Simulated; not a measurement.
# SbH2+ (singlet): one geometry, many settings at scale of all distances = 1.000

What do other methods and options give for SbH2+ (singlet) at this geometry, and how long do they take?

Method: the settings change from run to run; program: unnamed code, Gaussian basis.

20 further runs of the same task are left out: 16 that didn't finish, 4 set aside as unsound or not needed.

### Step 1. The system

The geometry derives from a PBE0/def2-TZVP stationary point (not a proven minimum). All distances are scaled together. No spin-orbit coupling is included. Elements past krypton take def2 core potentials.

3 atoms, charge 1, spin multiplicity 1.

Atoms are counted from 1 here; the program's logs count them from 0.

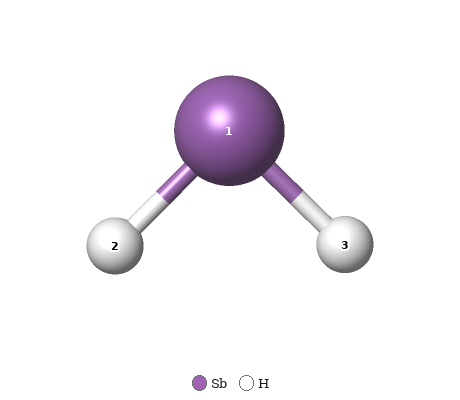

The geometry (antimony purple, hydrogen white); atoms are numbered from 1 in the order of the file.

### Step 2. MP2 on RHF/def2-SVP

The input, in.yaml:

```yaml
crystal:
  periodic: [false, false, false]
  atoms:
    - {symbol: Sb, position_ang: [0.000000, -0.019641, 0.000000]}
    - {symbol: H, position_ang: [0.000000, 1.186306, -1.210269]}
    - {symbol: H, position_ang: [0.000000, 1.186365, 1.210211]}
basis:
  gaussian: {orbitals: def2-SVP}
total_charge: 1
magnetization: {spin_polarized: false}
correlation: {method: mp2, electrons: outside_noble_gas}
accuracy: high
```

The run is started by

```bash
$ dft run in.yaml --threads 1 --pin off --events-out ev --progress --plain --max-ram 2393MiB
```

Output:

```text
Functional definition: HF
  name "HF"
  cite "Fock, Z. Phys. 61, 126 (1930) doi:10.1007/BF01340294"
  parent pbe
  exchange = exact_x
  correlation = 0
834 factors; integrals over basis functions are off by at most 2.8e-9 eV
mean field evaluation 1: about -6533.0015 eV, gradient 6.9e0 eV
mean field evaluation 2: about -6533.0051 eV, gradient 6.9e0 eV
mean field evaluation 4: about -6533.2285 eV, gradient 2.9e-1 eV
mean field evaluation 8: about -6533.2288 eV, gradient 2.4e-3 eV
mean field -6533.22884560 eV, -240.0917316943 hartree, gradient 5.2e-9 eV, S^2 0.000000; 0 other end points of the search recorded, 0 dependent functions left out; unrestricted orbitals would lower it
mean field evaluation 16: about -6533.1618 eV, gradient 2.0e0 eV
9 core orbitals not correlated: weight in the atoms' cores, before any rotation towards them, 0.999 or more for the frozen orbitals, at most 0.000 for the correlated occupied ones
reference -6533.22884560 eV, -240.0917316943 hartree; 3, 3 occupied and 24, 24 virtual orbitals, 834 factors
second order -2.13845933 eV of doubles, -0.00000000 eV of singles
Total energy: -6535.36730494 eV, -240.1703186253 hartree
```

Wall time 3.9 s (1 thread of Intel Xeon at 2.50GHz, shared host).

### Step 3. CCSD on RHF/def2-SVPD

in.yaml, as its differences from that of step 2:

```diff
@@ -7,6 +7,6 @@
 basis:
-  gaussian: {orbitals: def2-SVP}
+  gaussian: {orbitals: def2-SVPD}
 total_charge: 1
 magnetization: {spin_polarized: false}
-correlation: {method: mp2, electrons: outside_noble_gas}
-accuracy: high
+correlation: {method: ccsd, electrons: valence}
+output: {forces: true}
```

Same command.

Output (excerpt; [...] marks lines left out):

```text
Functional definition: HF
  name "HF"
  cite "Fock, Z. Phys. 61, 126 (1930) doi:10.1007/BF01340294"
  parent pbe
[...]
573 factors; integrals over basis functions are off by at most 3.8e-4 eV
[...]
mean field -6533.25278453 eV, -240.0926114337 hartree, gradient 8.8e-7 eV, S^2 0.000000; 0 other end points of the search recorded, 0 dependent functions left out; unrestricted orbitals would lower it
4 core orbitals not correlated: weight in the atoms' cores, before any rotation towards them, 1.000 or more for the frozen orbitals, at most 0.000 for the correlated occupied ones
reference -6533.25278453 eV, -240.0926114337 hartree; 8, 8 occupied and 36, 36 virtual orbitals, 573 factors
second order -2.84098551 eV of doubles, -0.00000000 eV of singles
cycle   1  -3.30104044 eV  change   -4.6e-1 eV  update   6.1e-2
[...]
cycle  10  -3.53170904 eV  change   -2.8e-6 eV  update   1.6e-6
[...]
Total energy: -6536.78449357 eV, -240.2223993469 hartree
Atom 0 at     0.000000    -0.019641     0.000000 Å, force     0.000000    -0.009123     0.000000 eV/Å
Atom 1 at     0.000000     1.186306    -1.210269 Å, force     0.000000     0.004560    -0.033017 eV/Å
Atom 2 at     0.000000     1.186365     1.210211 Å, force    -0.000000     0.004562     0.033017 eV/Å
Dipole moment:     0.000000     0.075782    -0.000002 e Å
```

It took 8.6 s on 1 thread of Intel Xeon at 2.50GHz, shared host.

From the report: correlation -3.5317 eV; T1 0.009; largest double amplitude 0.08.

### Step 4. CCSD(T)/def2-SVP

The input, in.yaml:

```yaml
crystal:
  periodic: [false, false, false]
  atoms:
    - {symbol: Sb, position_ang: [0.000000, -0.019641, 0.000000]}
    - {symbol: H, position_ang: [0.000000, 1.186306, -1.210269]}
    - {symbol: H, position_ang: [0.000000, 1.186365, 1.210211]}
basis:
  gaussian: {orbitals: def2-SVP}
total_charge: 1
magnetization: {spin_polarized: true, initial_magnetization: 0}
hamiltonian: {xc: {name: PBE}}
correlation: {method: ccsd_t, electrons: outside_noble_gas, diis_vectors: 12}
accuracy: high
```

Same command.

Output (excerpt; [...] marks lines left out):

```text
Functional definition: PBE
  name "PBE"
  cite "Perdew, Burke & Ernzerhof, Phys. Rev. Lett. 77, 3865 (1996) doi:10.1103/PhysRevLett.77.3865"
  parent pbe
[...]
834 factors; integrals over basis functions are off by at most 2.8e-9 eV
[...]
mean field -6560.07289114 eV, -241.0782321724 hartree, gradient 1.3e-8 eV, S^2 0.000000; 2 other end points of the search recorded, 0 dependent functions left out
9 core orbitals not correlated: weight in the atoms' cores, before any rotation towards them, 0.999 or more for the frozen orbitals, at most 0.000 for the correlated occupied ones
reference -6532.83836173 eV, -240.0773816768 hartree; 3, 3 occupied and 24, 24 virtual orbitals, 834 factors
second order -2.27687990 eV of doubles, -0.21331711 eV of singles
cycle   1  -2.90192607 eV  change   -4.2e-1 eV  update   5.5e-2
[...]
cycle  19  -3.09087950 eV  change  -4.5e-10 eV  update  5.1e-10
perturbative correction -0.05505367 eV, -0.0020231852 hartree
Total energy: -6535.98429490 eV, -240.1929925884 hartree
```

Run time: 13 s. Hardware: 1 thread of Intel Xeon at 2.50GHz, shared host.

From the report: ⟨S²⟩ of the determinant 0.000 (pure singlet: 0.00); correlation -3.1459 eV; T1 0.025; largest double amplitude 0.08. The orbitals are Kohn-Sham ones, so correlation energy and T1 don't compare with those on Hartree-Fock orbitals.

### Step 5. BCCD/def2-SVP

in.yaml, as its differences from that of step 4:

```diff
@@ -10,4 +10,3 @@
 magnetization: {spin_polarized: true, initial_magnetization: 0}
-hamiltonian: {xc: {name: PBE}}
-correlation: {method: ccsd_t, electrons: outside_noble_gas, diis_vectors: 12}
-accuracy: high
+hamiltonian: {xc: {name: r2SCAN}}
+correlation: {method: bccd, electrons: valence}
```

Launched as before.

Output (excerpt; [...] marks lines left out):

```text
Functional definition: r2SCAN
  name "r2SCAN"
  cite "Furness, Kaplan, Ning, Perdew & Sun, J. Phys. Chem. Lett. 11, 8208 (2020) doi:10.1021/acs.jpclett.0c02405"
  cite "Furness, Kaplan, Ning, Perdew & Sun, J. Phys. Chem. Lett. 11, 9248 (2020) doi:10.1021/acs.jpclett.0c03077"
  parent r2scan
[...]
436 factors; integrals over basis functions are off by at most 5.5e-4 eV
[...]
mean field -6562.68909709 eV, -241.1743759677 hartree, gradient 5.1e-6 eV, S^2 0.000000; 2 other end points of the search recorded, 0 dependent functions left out
4 core orbitals not correlated: weight in the atoms' cores, before any rotation towards them, 1.000 or more for the frozen orbitals, at most 0.000 for the correlated occupied ones
reference -6532.92337159 eV, -240.0805057314 hartree; 8, 8 occupied and 24, 24 virtual orbitals, 436 factors
second order -2.87757821 eV of doubles, -0.22913010 eV of singles
cycle   1  -3.48768861 eV  change   -3.8e-1 eV  update   5.6e-2
[...]
cycle   9  -3.68250584 eV  change    9.4e-6 eV  update   5.9e-6
Total energy: -6536.60587743 eV, -240.2158353248 hartree
```

Run time: 9 s. Hardware: 1 thread of Intel Xeon at 2.50GHz, shared host.

From the report: ⟨S²⟩ of the determinant 0.000 (pure singlet: 0.00); correlation -3.6825 eV; largest double amplitude 0.08.

### Step 6. MRCISD+Q(relaxed)(4,8)/def2-SVP

The input, in.yaml:

```yaml
crystal:
  periodic: [false, false, false]
  atoms:
    - {symbol: Sb, position_ang: [0.000000, -0.019641, 0.000000]}
    - {symbol: H, position_ang: [0.000000, 1.186306, -1.210269]}
    - {symbol: H, position_ang: [0.000000, 1.186365, 1.210211]}
basis:
  gaussian: {orbitals: def2-SVP, fitting: {mean_field: def2-universal-jkfit}}
total_charge: 1
correlation: {method: fic_mrcisd_q_relaxed, electrons: outside_noble_gas, active_space: {window: {electrons: 4, orbitals: 8}}}
```

The command is unchanged.

Output (excerpt; [...] marks lines left out):

```text
Functional definition: HF
  name "HF"
  cite "Fock, Z. Phys. 61, 126 (1930) doi:10.1007/BF01340294"
  parent pbe
[...]
254 factors; integrals over basis functions are off by at most 3.8e-1 eV
[...]
mean field -6533.22905954 eV, -240.0917395564 hartree, gradient 5.6e-7 eV, S^2 0.000000; 0 other end points of the search recorded, 0 dependent functions left out; unrestricted orbitals would lower it
reference -6533.22905954 eV, -240.0917395564 hartree; 12, 12 occupied and 24, 24 virtual orbitals, 254 factors
state -6534.70554270 eV, -240.1459993116 hartree
contracted CI cycle   1: correlation 0.00000000 eV, 0.0000000000 hartree, residual 8.65e0 eV
contracted CI cycle   2: correlation -1.27888969 eV, -0.0469983293 hartree, residual 2.10e0 eV
contracted CI cycle   3: correlation -1.36510596 eV, -0.0501667187 hartree, residual 8.53e-1 eV
contracted CI cycle   4: correlation -1.37961069 eV, -0.0506997576 hartree, residual 3.92e-1 eV
contracted CI cycle   5: correlation -1.38273699 eV, -0.0508146470 hartree, residual 1.77e-1 eV
contracted CI cycle   6: correlation -1.38335592 eV, -0.0508373924 hartree, residual 6.89e-2 eV
contracted CI cycle   7: correlation -1.38344218 eV, -0.0508405624 hartree, residual 3.00e-2 eV
contracted CI cycle   8: correlation -1.38345671 eV, -0.0508410965 hartree, residual 1.43e-2 eV
contracted CI cycle   9: correlation -1.38346054 eV, -0.0508412370 hartree, residual 6.46e-3 eV
contracted CI cycle  10: correlation -1.38346146 eV, -0.0508412708 hartree, residual 3.38e-3 eV
contracted CI cycle  11: correlation -1.38346169 eV, -0.0508412792 hartree, residual 1.67e-3 eV
contracted CI cycle  12: correlation -1.38346173 eV, -0.0508412810 hartree, residual 7.59e-4 eV
state -6534.70554270 eV, -240.1459993116 hartree; corrected -6536.13673924 eV, -240.1985948143 hartree
Total energy: -6536.13673924 eV, -240.1985948143 hartree
```

Wall time 21 s (1 thread of Intel Xeon at 2.50GHz, shared host).

From the report: 400 determinants; active occupations 1.96, 1.93, 0.05, 0.04, 0.01, 0.01, 0.01, 0.00.

### Step 7. CCSD on RHF/def2-SVP

The input, in.yaml:

```yaml
crystal:
  periodic: [false, false, false]
  atoms:
    - {symbol: Sb, position_ang: [0.000000, -0.019641, 0.000000]}
    - {symbol: H, position_ang: [0.000000, 1.186306, -1.210269]}
    - {symbol: H, position_ang: [0.000000, 1.186365, 1.210211]}
basis:
  gaussian: {orbitals: def2-SVP}
total_charge: 1
magnetization: {spin_polarized: false}
correlation: {method: ccsd, electrons: valence}
```

Launched as before.

Output (excerpt; [...] marks lines left out):

```text
Functional definition: HF
  name "HF"
  cite "Fock, Z. Phys. 61, 126 (1930) doi:10.1007/BF01340294"
  parent pbe
[...]
436 factors; integrals over basis functions are off by at most 5.5e-4 eV
[...]
mean field -6533.22880271 eV, -240.0917301179 hartree, gradient 6.3e-7 eV, S^2 0.000000; 0 other end points of the search recorded, 0 dependent functions left out; unrestricted orbitals would lower it
4 core orbitals not correlated: weight in the atoms' cores, before any rotation towards them, 1.000 or more for the frozen orbitals, at most 0.000 for the correlated occupied ones
reference -6533.22880271 eV, -240.0917301179 hartree; 8, 8 occupied and 24, 24 virtual orbitals, 436 factors
second order -2.70065696 eV of doubles, -0.00000000 eV of singles
cycle   1  -3.15278129 eV  change   -4.5e-1 eV  update   6.1e-2
[...]
cycle   9  -3.38254787 eV  change    7.7e-6 eV  update   6.2e-6
Total energy: -6536.61135057 eV, -240.2160364593 hartree
```

Run time: 2.6 s. Hardware: 1 thread of Intel Xeon at 2.50GHz, shared host.

From the report: correlation -3.3825 eV; T1 0.009; largest double amplitude 0.08.

### Step 8. CCSDT(Q) on UHF/def2-SVP

in.yaml, as its differences from that of step 7:

```diff
@@ -9,3 +9,4 @@
 total_charge: 1
-magnetization: {spin_polarized: false}
-correlation: {method: ccsd, electrons: valence}
+magnetization: {spin_polarized: true, initial_magnetization: 0}
+correlation: {method: ccsdt_q, electrons: outside_noble_gas, diis_vectors: 1}
+scf: {lower_state_search: off}
```

The command is unchanged.

Output (excerpt; [...] marks lines left out):

```text
Functional definition: HF
  name "HF"
  cite "Fock, Z. Phys. 61, 126 (1930) doi:10.1007/BF01340294"
  parent pbe
[...]
769 factors; integrals over basis functions are off by at most 1.7e-7 eV
[...]
mean field -6533.22884560 eV, -240.0917316944 hartree, gradient 4.5e-7 eV, S^2 0.000000; 0 other end points of the search recorded, 0 dependent functions left out
9 core orbitals not correlated: weight in the atoms' cores, before any rotation towards them, 0.999 or more for the frozen orbitals, at most 0.000 for the correlated occupied ones
reference -6533.22884560 eV, -240.0917316944 hartree; 3, 3 occupied and 24, 24 virtual orbitals, 769 factors
second order -2.13845932 eV of doubles, -0.00000000 eV of singles
cycle   1  -2.59691873 eV  change   -4.6e-1 eV  update   6.3e-2
[...]
cycle  17  -2.88568719 eV  change    7.3e-8 eV  update   3.6e-7
perturbative correction -0.00199255 eV, -0.0000732250 hartree
Total energy: -6536.11652535 eV, -240.1978519678 hartree
Checks for a lower state left out: stability, starts, cluster_reference, orbital_swaps, neighbouring_geometries, increment
```

Wall time 11 s (1 thread of Intel Xeon at 2.50GHz, shared host).

From the report: ⟨S²⟩ of the determinant 0.000 (pure singlet: 0.00); correlation -2.8877 eV; T1 0.013; largest double amplitude 0.09.

### Step 9. CCSDT(Q)/B on RHF/def2-SVP

The input, in.yaml:

```yaml
crystal:
  periodic: [false, false, false]
  atoms:
    - {symbol: Sb, position_ang: [0.000000, -0.019641, 0.000000]}
    - {symbol: H, position_ang: [0.000000, 1.186306, -1.210269]}
    - {symbol: H, position_ang: [0.000000, 1.186365, 1.210211]}
basis:
  gaussian: {orbitals: def2-SVP, fitting: {mean_field: def2-universal-jkfit}}
total_charge: 1
magnetization: {spin_polarized: false}
correlation: {method: ccsdt_q_b, electrons: outside_noble_gas}
```

Same command.

Output (excerpt; [...] marks lines left out):

```text
Functional definition: HF
  name "HF"
  cite "Fock, Z. Phys. 61, 126 (1930) doi:10.1007/BF01340294"
  parent pbe
[...]
254 factors; integrals over basis functions are off by at most 3.8e-1 eV
[...]
mean field -6533.22905976 eV, -240.0917395643 hartree, gradient 5.6e-7 eV, S^2 0.000000; 0 other end points of the search recorded, 0 dependent functions left out; unrestricted orbitals would lower it
9 core orbitals not correlated: weight in the atoms' cores, before any rotation towards them, 0.999 or more for the frozen orbitals, at most 0.000 for the correlated occupied ones
reference -6533.22905976 eV, -240.0917395643 hartree; 3, 3 occupied and 24, 24 virtual orbitals, 254 factors
second order -2.13376697 eV of doubles, -0.00000000 eV of singles
cycle   1  -2.59440392 eV  change   -4.6e-1 eV  update   6.3e-2
[...]
cycle  14  -2.88407488 eV  change    3.7e-8 eV  update   7.3e-8
perturbative correction -0.00197009 eV, -0.0000723995 hartree
Total energy: -6536.11510472 eV, -240.1977997607 hartree
```

It took 4.2 s on 1 thread of Intel Xeon at 2.50GHz, shared host.

From the report: correlation -2.8860 eV; T1 0.013; largest double amplitude 0.09.

### Step 10. BCCD(T) on UHF/def2-mTZVP

The input, in.yaml:

```yaml
crystal:
  periodic: [false, false, false]
  atoms:
    - {symbol: Sb, position_ang: [0.000000, -0.019641, 0.000000]}
    - {symbol: H, position_ang: [0.000000, 1.186306, -1.210269]}
    - {symbol: H, position_ang: [0.000000, 1.186365, 1.210211]}
basis:
  gaussian: {orbitals: def2-mTZVP}
total_charge: 1
magnetization: {spin_polarized: true, initial_magnetization: 0}
correlation: {method: bccd_t, electrons: outside_noble_gas}
accuracy: high
output: {forces: true}
```

Same command.

Output (excerpt; [...] marks lines left out):

```text
Functional definition: HF
  name "HF"
  cite "Fock, Z. Phys. 61, 126 (1930) doi:10.1007/BF01340294"
  parent pbe
[...]
873 factors; integrals over basis functions are off by at most 3.5e-9 eV
[...]
mean field -6533.20175435 eV, -240.0907361093 hartree, gradient 9.8e-8 eV, S^2 0.099358; 7 other end points of the search recorded, 0 dependent functions left out
determinant -6533.20175435 eV, -240.0907361093 hartree, with singles and doubles -6535.79088928 eV, -240.1858850629 hartree
determinant -6531.53689257 eV, -240.0295535674 hartree, with singles and doubles -6533.94283209 eV, -240.1179702139 hartree
determinant -6529.93076376 eV, -239.9705294223 hartree, with singles and doubles -6532.26702089 eV, -240.0563852880 hartree
9 core orbitals not correlated: weight in the atoms' cores, before any rotation towards them, 0.999 or more for the frozen orbitals, at most 0.000 for the correlated occupied ones
reference -6533.20175435 eV, -240.0907361093 hartree; 3, 3 occupied and 30, 30 virtual orbitals, 873 factors
second order -1.87823366 eV of doubles, -0.00000000 eV of singles
cycle   1  -2.59146920 eV  change   -1.1e-1 eV  update   2.0e-2
[...]
cycle  25  -2.58936932 eV  change  -9.3e-11 eV  update  2.9e-10
perturbative correction -0.05815416 eV, -0.0021371260 hartree
[...]
Total energy: -6535.84927783 eV, -240.1880308026 hartree
Atom 0 at     0.000000    -0.019641     0.000000 Å, force    -0.000000    -0.499626     0.000012 eV/Å
Atom 1 at     0.000000     1.186306    -1.210269 Å, force     0.000000     0.249807    -0.246580 eV/Å
Atom 2 at     0.000000     1.186365     1.210211 Å, force     0.000000     0.249819     0.246568 eV/Å
Dipole moment:     0.000000     0.101360    -0.000002 e Å
```

Run time: 26 s. Hardware: 1 thread of Intel Xeon at 2.50GHz, shared host.

From the report: ⟨S²⟩ of the determinant 0.099 (pure singlet: 0.00); correlation -2.6475 eV; largest double amplitude 0.08.

### Step 11. The runs in one table

Where basis and cores are those of an earlier FCI/def2-SVP run (-6536.1171 eV), and the state is the same kind, the miss against it is given.

```csv
level,correlated,functions,energy (eV),from FCI (meV),time
MP2 on RHF/def2-SVP,outside noble gas,36,-6535.3673,749.7,3.9 s
CCSD on RHF/def2-SVPD,valence,48,-6536.7845,,8.6 s
CCSD(T)/def2-SVP (on PBE orbitals),outside noble gas,36,-6535.9843,132.8,13 s
BCCD/def2-SVP (on r2SCAN orbitals),valence,36,-6536.6059,,9 s
"MRCISD+Q(relaxed)(4,8)/def2-SVP",outside noble gas,36,-6536.1367,-19.7,21 s
CCSD on RHF/def2-SVP,valence,36,-6536.6114,,2.6 s
CCSDT(Q) on UHF/def2-SVP,outside noble gas,36,-6536.1165,0.5,11 s
CCSDT(Q)/B on RHF/def2-SVP,outside noble gas,36,-6536.1151,2.0,4.2 s
BCCD(T) on UHF/def2-mTZVP,outside noble gas,42,-6535.8493,,26 s
```

### Step 12. What came out

| quantity | value |
| --- | --- |
| runs | 9 |
| quickest | CCSD on RHF/def2-SVP, 2.6 s |
| slowest | BCCD(T) on UHF/def2-mTZVP, 26 s |

**Reading.** Total energies in different bases, with other cores or another treatment of relativity can't be set against each other. BCCD(T) on UHF/def2-mTZVP took 10 times as long as CCSD on RHF/def2-SVP; the jobs differ in more than the method. Among the correlated runs with a miss given, it spans -20 to +750 meV. Cores frozen from Kohn-Sham orbitals shift the total energy.
